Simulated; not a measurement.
The crystal is InSe (layers cut from the bulk crystal).

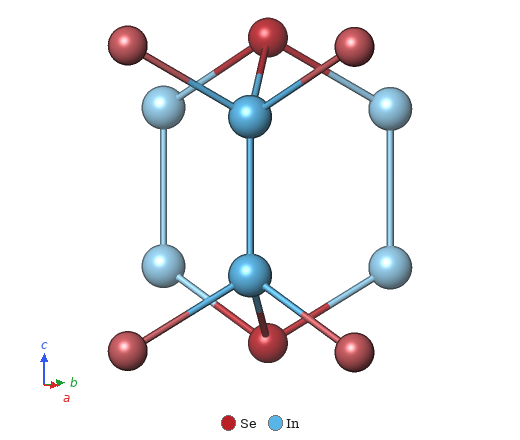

The structure (selenium red, indium blue). Some periodic images of atoms are drawn too.

The cell holds 4 atoms: 2 Se and 2 In. Cell: a = 4.028 Å, b = 4.028 Å, c = 34.000 Å, α = 90.0°, β = 90.0°, γ = 120.0°. It derives from InSe. Vacuum lies along c.

```xyz
4
Lattice="4.0284 0.0000 0.0000 -2.0142 3.4887 0.0000 0.0000 0.0000 34.0000" Properties=species:S:1:pos:R:3
Se    0.0000    2.3258   14.3084
In    2.0142    1.1629   15.6028
In    2.0142    1.1629   18.3972
Se    0.0000    2.3258   19.6916
```

The structure was relaxed with PBE-D3(BJ). At the settings of the band run the largest force is still 0.07 eV/Å. The runs that relaxed it are not among those shown. PAW set soft_2, made with PBE.

Gaps computed with an electronic-structure code without a self-energy: PBE 1.62 eV, PBE+SOC 1.60 eV, r2SCAN 2.05 eV, HSE06 2.40 eV and PBE0 3.06 eV.

**Question.** Estimate the G0W0@PBE gap with 6×6×1 mesh, 776 empty bands, screening to 80 eV, default PAW files.

About 2.83 eV: on its mesh the run moves the gap from 1.62 eV by +1.21 eV. Among the scalar-relativistic levels given, PBE0 is nearest (+0.23 eV). Bands and cutoff are finite, so the gap is not at the basis limit. The miss can reach some tenths of an eV and take either sign; the mesh is an error of its own. The mesh in the plane is coarse for a sheet; gap and any exciton binding can still move on denser ones. The many-body steps are scalar-relativistic: spin-orbit coupling is not in them.

Wall times in the study that this comes from, which may hold more runs than are used here (InSe, 4 atoms, k-mesh 6×6×1), all on 1 × NVIDIA H100 80GB HBM3 (shared by up to 6 runs) with 3 threads of AMD EPYC 7R13 (Zen 3), shared host:

| run | level | cutoff | empty bands | screening cutoff | frequencies | wall time |
| --- | --- | --- | --- | --- | --- | --- |
| SCF and bands | PBE | 420 eV | – | – | – | 12 s |
| G0W0 | PBE | 420 eV | 776 | 80 eV | contour deformation | 35 s |
| SCF and bands | HSE06 | 420 eV | – | – | – | 45 s |
| SCF and bands | PBE, spin-orbit | 420 eV | – | – | – | 11 s |
| SCF and bands | r2SCAN | 500 eV | – | – | – | 7.4 s |
| SCF and bands | PBE0 | 420 eV | – | – | – | 31 s |

[Paths, hosts, dates, memory and timing lines, banners, echoed tables and standing remarks are left out of the program output.]

[Logs are printed without paths, hosts, clocks, repeated set-up lines and the standing remarks that a program may print on its own settings, such as how far it seeks lower states.]

[Runs of the session that timed out or met a known fault of the program may be left out.]

[Cells called generated may have been cut or substituted from an entry of the Crystallography Open Database or the Materials Project.]

[Hosts, paths, dates, database ids (printed as entryN), source tags and the programs' standing remarks are cut or masked in the printed files.]
